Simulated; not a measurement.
# LaRhSi3 (LaSi3Rh-type): from the first guess to the electronic structure, part 2 of 2

What volume does LaRhSi3 (LaSi3Rh-type) take, and is it a metal or an insulator at this level? The pressure is brought towards zero step by step, and the electronic structure follows.

DFT r²SCAN, scalar-relativistic, plane waves, PAW (the target; the first runs use scalar-relativistic PBE). Earlier steps stand in the parts before.

## Step 7: The electronic structure

File input.yaml:

```yaml
crystal:
  lattice:
    - [-2.1366512519, 2.1366512519, 4.9286390548]
    - [2.1366512519, -2.1366512519, 4.9286390548]
    - [2.1366512519, 2.1366512519, -4.9286390548]
  atoms:
    - { symbol: La, position: [0.9999436177, 0.9999436177, 0.0] }
    - { symbol: Rh, position: [0.6544844823, 0.6544844823, 0.0] }
    - { symbol: Si, position: [0.4113630735, 0.4113630735, 0.0] }
    - { symbol: Si, position: [0.2621039082, 0.7621039082, 0.5] }
    - { symbol: Si, position: [0.7621039082, 0.2621039082, 0.5] }
basis:
  ecutwfc: 500
  ecutrho_ratio: 4
kpoints:
  mp_grid: { grid: [10, 10, 10] }
  band_path:
    path:
      - [[0.0, 0.0, 0.0], [0.0, 0.0, 0.5], [0.25, 0.25, 0.25], [0.0, 0.5, 0.0], [0.0, 0.0, 0.0], [0.5, 0.5, -0.5], [0.29698435, 0.70301565, -0.29698435]]
      - [[-0.29698435, 0.29698435, 0.29698435], [0.0, 0.0, 0.0]]
      - [[0.0, 0.0, 0.5], [-0.09396871, 0.09396871, 0.5]]
      - [[0.5, 0.5, -0.09396871], [0.5, 0.5, -0.5]]
    npoints: 14
hamiltonian:
  xc: r2scan
scf:
  occupations: { method: gaussian, width: 0.05 }
  n_extra_bands: 18
output:
  forces: true
  stress: true
  eigenvalues: true
  populations: true
  hubbard: { sites: [{ species: La, l: f }] }
  dos: { projected: true, de: 0.02, nscf_kmesh: { grid: [15, 15, 15] } }
  bader: true
  write_density: true
  write_potential: true
  elf: true
  volumetric_format: npy
```

The run is started by

```bash
$ dft run input.yaml --threads 4 --pin off --max-ram 7168MiB --backend cpu --events-out ev --progress --plain --runs-dir out
```

Log:

```text
Warning: RAYON_NUM_THREADS=4 ignored (pool sized by the plan → 4); use --threads N
La: projections on atomic orbitals take those of the free atom [Kr 4d10] 4f0 5s2 5p6 5d1 6s2, of charge +0.00 (hamiltonian.pseudopotentials.projection_atoms); the dataset's partial waves leave at most 1.9e-5 of an orbital's norm unspanned inside its sphere
scf.n_extra_bands = 18 over 20 filled bands (N_el = 40.0): the run solves 38 bands
Engine: dft, aarch64-unknown-linux-gnu
Pseudopotentials: kind: paw
Pseudopotential: La, paw, valence charge 11, recommended cutoff 500 eV (meta_gga), La.paw
Pseudopotential: Rh, paw, valence charge 17, recommended cutoff 500 eV (meta_gga), Rh.paw
Pseudopotential: Si, paw, valence charge 4, recommended cutoff 500 eV (meta_gga), Si.paw
Functional definition: r2SCAN
  parameter k0 = 0.174
  parameter k1 = 0.065
  parameter a1 = 4.9479
  exchange = r2scan_x(k0 = k0, k1 = k1, a1 = a1)
  correlation = r2scan_c
Crystal: 5 atoms, lattice volume = 90.002 Å³
Basis set: ecut = 500 eV, 2273 PW (Γ), exchange–correlation on 180×180×180 points (64 copies of the dense FFT grid, shifted against one another)
Bands: 38, of which v1, the nominal top of the filled ones, is band 20 counted from 1 (19 counted from 0)
Symmetry: 8 space group operations
Space group: I4mm (ITA 107), of the structure as read, at distance tolerance 4.5e-5 Å
k-points: 102 of 1000 (time reversal used)
Non-local potential: La, projectors of the file, l = 0: 3, l = 1: 2, l = 2: 2, l = 3: 3
Non-local potential: Rh, projectors of the file, l = 0: 3, l = 1: 2, l = 2: 2, l = 3: 1
Non-local potential: Si, projectors of the file, l = 0: 2, l = 1: 2, l = 2: 2
PAW form: soft (Blöchl's): semilocal exchange-correlation on the pseudo side does not see the compensation charge
PAW frozen core: La, regenerated for the run's functional (the file was generated under x = pbe(κ = 0.804, μ = 0.2195149727645171), c = pbe(β = 0.06672455060314922))
PAW frozen core: Rh, regenerated for the run's functional (the file was generated under x = pbe(κ = 0.804, μ = 0.2195149727645171), c = pbe(β = 0.06672455060314922))
PAW frozen core: Si, regenerated for the run's functional (the file was generated under x = pbe(κ = 0.804, μ = 0.2195149727645171), c = pbe(β = 0.06672455060314922))
PAW one-centre angular grid: La, 974 points (default); XC on 160 Gauss nodes
PAW one-centre angular grid: Rh, 590 points (default); XC on 160 Gauss nodes
PAW one-centre angular grid: Si, 302 points (default); XC on 160 Gauss nodes
Initial density: superposition of atomic densities (neutral atoms: chi_scale 0, normalization atom), corrected by the library's trained network
Initial wavefunctions: pseudopotential atomic-orbital guess
Functional: x = r2scan, c = r2scan; τ floored in thin density (d = 2e-4 eV/Å³)
SCF iter   1: F=—  HF=-14601.393320 eV  |F-HF|=—  |Δ(HF+E_count)|=         —  Δρ=9.08e-3  dr2=1.43e-1  dr2_τ=4.04e-2  ethr=1.77e-3  ⟨swp⟩=5.7  Hψ=17457  notcnv=0  defer=93
preconditioner: auto → Kerker (q_TF=auto, 2.383 Å⁻¹)  [metal: Δε(μ)=0.013 eV  Ē_g=11.082 eV  σ=0.050 eV  W_gap=0.15  n_scr=14 (ndim 8)  ℏωp=21.4 eV  f_vac=0.000  D(μ)=1.89/eV (n_scr^D=10)]
SCF iter   2: F=—  HF=-14601.473432 eV  |F-HF|=—  |Δ(HF+E_count)|=   8.01e-2  Δρ=5.67e-3  dr2=2.97e-2  dr2_τ=3.90e-3  ethr=3.59e-4  ⟨swp⟩=3.0  Hψ=7010  notcnv=0  defer=1088
SCF iter   3: F=—  HF=-14601.471503 eV  |F-HF|=—  |Δ(HF+E_count)|=   1.93e-3  Δρ=2.52e-3  dr2=1.14e-2  dr2_τ=2.39e-4  ethr=7.42e-5  ⟨swp⟩=3.1  Hψ=5455  notcnv=0  defer=1088
SCF iter   4: F=—  HF=-14601.470687 eV  |F-HF|=—  |Δ(HF+E_count)|=   8.16e-4  Δρ=7.29e-4  dr2=4.96e-4  dr2_τ=2.59e-5  ethr=2.84e-5  ⟨swp⟩=2.3  Hψ=4931  notcnv=0  defer=1088
SCF iter   5: F=—  HF=-14601.470794 eV  |F-HF|=—  |Δ(HF+E_count)|=   1.07e-4  Δρ=2.49e-4  dr2=1.25e-4  dr2_τ=3.42e-6  ethr=1.24e-6  ⟨swp⟩=2.0  Hψ=5169  notcnv=0  defer=1088
SCF iter   6: F=—  HF=-14601.470799 eV  |F-HF|=—  |Δ(HF+E_count)|=   5.50e-6  Δρ=5.94e-5  dr2=4.24e-6  dr2_τ=1.64e-7  ethr=3.12e-7  ⟨swp⟩=2.0  Hψ=4267  notcnv=0  defer=1088
SCF iter   7: F=—  HF=-14601.470788 eV  |F-HF|=—  |Δ(HF+E_count)|=   1.14e-5  Δρ=1.95e-5  dr2=6.58e-7  dr2_τ=1.95e-8  ethr=1.06e-8  ⟨swp⟩=2.1  Hψ=5332  notcnv=0  defer=1088
SCF iter   8: F=-14601.470788 eV  HF=-14601.470788 eV  |F-HF|=2.93e-8  |Δ(HF+E_count)|=   2.67e-8  Δρ=5.23e-6  dr2=6.15e-8  dr2_τ=5.80e-10  ethr=2.50e-10  ⟨swp⟩=11.3  Hψ=27347  notcnv=0
SCF 1 converged in 8 iterations: F = -14601.470788 eV  dr2 = 6.15e-8
NSCF: frozen V_eff on 130 k-points
NSCF: frozen V_eff on 288 k-points
SCF converged after 8 iterations
Free energy (F): -14601.470788 eV
Harris-Foulkes:  -14601.470788 eV  (|F-HF|=2.93e-8)
Internal energy: -14601.468568 eV  (E = F + TS)
E sigma→0 (E₀):  -14601.469678 eV
Entropy (-TS):   -0.002220 eV (-0.444 meV/atom)
Fermi energy:    13.014857 eV
--- Per-component energies (eV) ---
  E_band       = -207.806058
  E_kinetic    = 893.044209
  E_local      = -3068.197654  (includes V_loc(G=0)·N_el)
  E_nonlocal   = 521.103287
  E_hartree    = 1192.982657
  E_xc         = -507.838869
  E_vxc        = -631.253497  (∫ρ·V_xc dr)
  E_paw        = -10599.887420  (= ΣΔE_a)
  E_vpaw       = -344.729796  (= ΣTr[D̂ρ^β])
  E_aug_tail   = 0.000690  (compensation charges beyond the density's cutoff)
  E_vtau       = 36.261442  (kinetic-family band-sum trace: ∫τ·v_τ [+ j·A + Jᵃ·Aᵃ] dr)
  E_ewald      = -3032.144721
  E_core_change = -0.530746  (= ΣΔE_core)
  E_smearing   = -0.002220  (= −TS)
  E_closure    = -0.000000  (closes the sum)
  Σ components = -14601.470788   (vs F -14601.470788, Δ=0.00e0)
--- Forces (eV/Å), atoms counted from 1 ---
  atom   1  La     0.00000000     0.00000000     0.00133160
  atom   2  Rh    -0.00000000     0.00000000     0.00046770
  atom   3  Si    -0.00000000    -0.00000000     0.00364365
  atom   4  Si    -0.00000000    -0.00000000    -0.00272550
  atom   5  Si     0.00000000    -0.00000000    -0.00272550
  max |Σ_I F_I| component: 8.05e-6 eV/Å
--- Stress (GPa, compression-positive) ---
       -0.021893       0.000000      -0.000000
        0.000000      -0.021893       0.000000
       -0.000000      -0.000000      -0.012620
  P = ⅓ Tr σ = -0.0188 GPa (-0.188 kbar)
--- Band table (eV; the first three rows and the last of 102) ---
  k-point 0: bands = ["-67.9952", "-35.1301", "-35.1301", "-35.1058", "-20.5452", "-4.0966", "-3.8299", "-3.8299", "0.7951", "6.2195", "6.3813", "7.7142", "7.7142", "9.2355", "9.6131", "9.8447", "10.3344", "11.1811", "11.1811", "13.2324", "13.2324", "14.3096", "14.6015", "15.4096", "15.5696", "15.5696", "15.8509", "15.9663", "16.2993", "16.2993", "16.3081", "17.6156", "17.6156", "18.2326", "19.1670", "19.1670", "19.7717", "19.8045"]
  k-point 1: bands = ["-67.9952", "-35.1304", "-35.1304", "-35.1058", "-20.5416", "-4.0885", "-3.8787", "-3.8584", "0.9968", "5.9514", "6.2011", "7.5435", "7.9295", "9.4603", "9.7542", "9.9858", "10.1866", "11.3295", "11.4145", "12.2669", "12.9248", "14.4555", "14.9446", "15.5176", "15.5352", "15.5622", "15.8686", "15.9893", "16.0430", "16.4166", "17.0138", "17.2151", "17.5363", "18.0295", "19.0707", "19.1573", "19.7532", "20.4226"]
  k-point 2: bands = ["-67.9951", "-35.1310", "-35.1310", "-35.1056", "-20.5323", "-4.0745", "-3.9773", "-3.9318", "1.5368", "5.2422", "6.0204", "7.5118", "8.2978", "9.2776", "9.5800", "10.0476", "10.4456", "10.9669", "11.6005", "11.9402", "12.9610", "14.7549", "15.3745", "15.4702", "15.4794", "15.5712", "15.8840", "15.9677", "16.0561", "16.5493", "16.8562", "17.3828", "17.3961", "17.9656", "18.8697", "19.0805", "20.0740", "20.9399"]
  k-point 101: bands = ["-67.9952", "-35.1302", "-35.1302", "-35.1059", "-20.5425", "-4.2877", "-3.8372", "-3.8372", "1.7265", "4.9065", "6.0630", "8.1608", "8.1608", "8.3877", "9.9133", "10.3808", "10.3808", "10.6371", "12.8294", "13.8804", "13.8804", "14.6432", "14.8510", "15.2306", "15.4132", "15.5751", "15.5751", "15.6052", "15.9637", "15.9637", "16.1891", "16.8035", "16.8035", "17.2691", "17.6027", "18.4553", "18.9494", "18.9494"]
--- Löwdin populations: 5 sites ---
  site symbol       q [e]
     0     La     10.8240
     1     Rh     16.8757
     2     Si      4.0475
     3     Si      3.9717
     4     Si      3.9717
  spilling = 0.007733 (of n_electrons = 40.000000)
--- Bader charges: 5 sites ---
  site symbol  charge [e]  shift [e]
     0     La      1.5424     0.0000
     1     Rh     -1.4204     0.0050
     2     Si     -0.3835     0.0025
     3     Si      0.1307     0.0013
     4     Si      0.1307     0.0013
  estimated error of the sums over rays = 1.2e-3 e
--- Occupation matrices: 1 shell (Löwdin-built; ε = 2.00e-2, provisional) ---
  La0 f_4F: site group C4v (4mm)
  La0 f_4F -      Tr n = 0.1212  λ = 0.009 0.009 0.019 0.020 0.020 0.022 0.023  [7× z3 0.14 E(0.57)]
  Tr n, λ and their labels are of the run-group-symmetrised matrices; stabiliser: 16 of 16 elements of G0×{1,Θ} (closed), max defect 6.7e-17 at τ = 4.2e-3
```

Wall time 84 s (4 threads of Arm Neoverse V2, shared host); peak memory 1.2 GiB.

Result: volume 18.000 Å³/atom, pressure -0.02 GPa, a metal on this mesh.

From the band file, the three levels under and over the Fermi level at the path's corners (eV, zero at the Fermi level):

```
point             filled           empty
    Γ  -2.68 -1.83 -1.83  0.22 0.22 1.29
    X  -2.79 -2.32 -1.96  2.12 2.30 2.50
    P  -2.61 -2.61 -2.02  1.56 2.38 2.38
    N  -1.40 -0.58 -0.04  1.66 1.90 2.50
    M  -2.63 -2.38 -0.18  0.87 0.87 1.63
    S  -2.13 -1.31 -0.33  0.57 1.92 2.25
   S0  -2.13 -1.31 -0.33  0.57 1.92 2.25
    R  -2.40 -2.26 -1.65  1.87 2.30 2.38
    G  -2.40 -2.26 -1.65  1.87 2.30 2.38
```

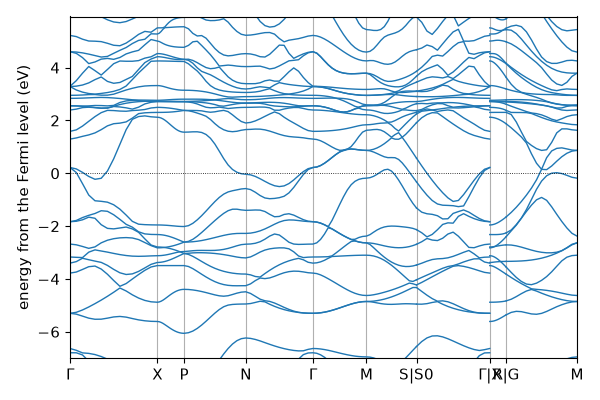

Bands along the path. Levels are joined in order of energy over 14 intervals a leg, so crossings can look like kinks. Deeper bands lie below the window.

Counts of states by energy window, in eV from the Fermi level:

```
from  to  total  La 4f  Si 3p  Rh 4d  La 5d  Si 3s
  -7  -6   1.00   0.01   0.19   0.18   0.07   0.49
  -6  -5   1.41   0.01   0.77   0.41   0.08   0.05
  -5  -4   4.00   0.02   1.53   1.96   0.22   0.09
  -4  -3   3.72   0.02   1.00   2.23   0.22   0.08
  -3  -2   4.28   0.04   1.34   2.10   0.46   0.16
  -2  -1   2.82   0.06   1.12   0.80   0.53   0.15
  -1   0   1.67   0.08   0.68   0.35   0.29   0.15
   0   1   1.52   0.13   0.60   0.23   0.31   0.12
   1   2   2.26   0.46   0.53   0.20   0.67   0.16
   2   3  11.26   8.45   0.76   0.37   1.06   0.25
   3   4   7.16   3.90   1.03   0.21   1.24   0.43
   4   5   4.08   0.49   1.14   0.15   1.36   0.42
```

Below -7 eV the file holds 3.2 more states, down to its end at -10 eV.

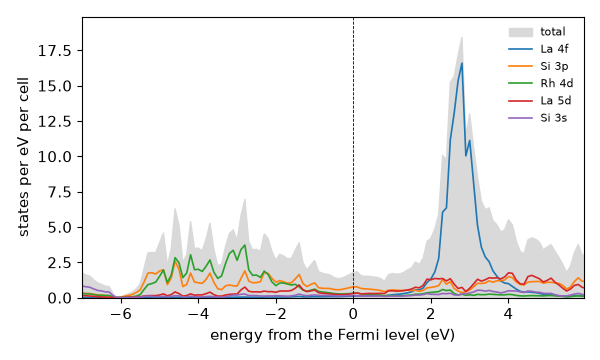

Total and projected density of states, in bins of 0.1 eV; the range shown is -7 to 5.935 eV.

The projection uses the shells of the potentials' files: it has no valence p orbitals on Rh, so such weight is missing from the shares.

The maps below are laid out on this run's own conventional cell (a, b, c = 4.273, 4.273, 9.857 Å).

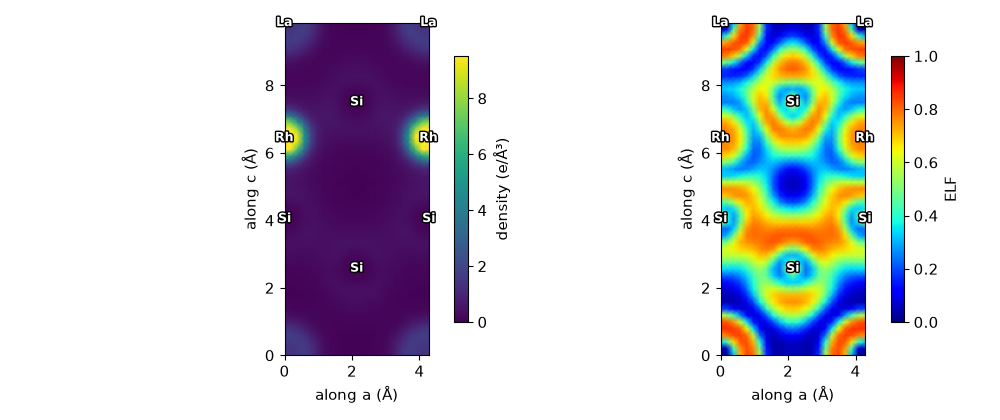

Density (left) and ELF (right) in a lattice plane of the grid's cell (edges 4.27 and 9.86 Å, at 0.000 of the third edge), which holds La and Rh and Si. Only atoms in the plane are labelled; the density scale stops at 9.51 e/Å³. Both are smooth fields of the valence electrons: close to the nuclei they are not physical.

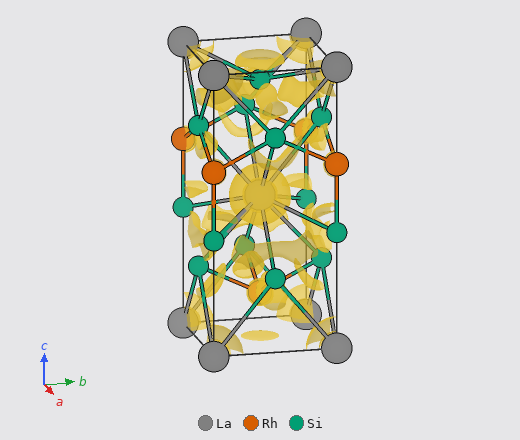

Surface of ELF = 0.73, drawn in one cell.

The highest ELF values outside the cores: 0.82 on the Si–Si line, 1.0 Å from Si; 0.79 on the Si–Rh line, 0.8 Å from Si; 0.76 beside Si, off the lines to its neighbours, 0.9 Å from Si.

## Step 8: Results

This closing draws on all 2 parts.

```
                     quantity                                                                      value
                  space group                                                             I4mm (No. 107)
            conventional cell  a = 4.273 Å, b = 4.273 Å, c = 9.857 Å, α = 90.00°, β = 90.00°, γ = 90.00°
                       volume                                                             18.000 Å³/atom
                     pressure                                                                  -0.02 GPa
                          gap                                                               none (metal)
    states at the Fermi level                                                        1.8 per eV per cell
                Bader charges                                      La +1.54; Rh -1.42; Si -0.38, +0.13 e
highest ELF outside the cores                                                  0.82, about 1.0 Å from Si
```

The volume stayed near 18.00 Å³/atom, where the pressure is zero within 0.02 GPa. It comes out metallic; the largest share of the states at the Fermi level is Si 3p (45 % of the projected weight). The Bader partition leaves La most positive, at +1.54 e. A measured lattice constant a of LaRhSi3 is 4.2694 Å (300 K; powder; “Specific heat and \muSR study on the noncentrosymmetric superconductor LaRhSi3”, 2011, arxiv:1108.0193); the calculated 4.273 Å misses it by +0.1 %. The calculation is for 0 K without zero-point motion. A measured lattice constant c of LaRhSi3 is 9.8357 Å (300 K; powder; “Specific heat and \muSR study on the noncentrosymmetric superconductor LaRhSi3”, 2011, arxiv:1108.0193); the calculated 9.857 Å misses it by +0.2 %.
